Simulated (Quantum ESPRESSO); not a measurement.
# Ag 4d states at the surface of Ag

A free-standing slab of Ag with (100) faces, 10 atomic layers thick. A PBEsol calculation by Quantum ESPRESSO (a plane-wave cutoff of 544 eV and 18 × 18 × 1 k-points). Curves are smoothed (Gaussian, σ = 0.15 eV).

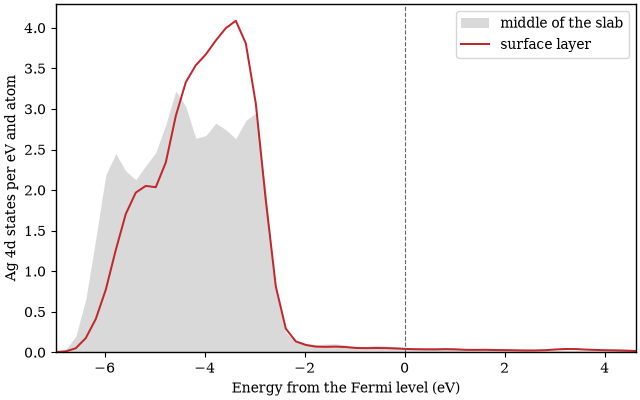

In the range drawn the filled Ag 4d states of a surface atom lie at −4.06 eV on average, those of an atom in the middle of the slab at −4.32 eV. At the Fermi level the surface atom has 0.042 Ag 4d states per eV, the inner one 0.062.

So thin a slab has no true bulk in its middle.

Measured cost of this study's runs, whether or not they are used above (PBEsol, Ag, 10 atoms, k-mesh 18×18×1, cutoff 544.2 eV), all on 8 MPI ranks of Arm Neoverse V2, shared host:

| program | run | wall time |
| --- | --- | --- |
| Quantum ESPRESSO's pw.x | SCF | 3.2 min |
| Quantum ESPRESSO's projwfc.x | projections | 5.4 s |

Each time is that of one step. Some steps read the files of earlier runs, which need not all be listed here.

[This study's Quantum ESPRESSO runs used version 7.5.]
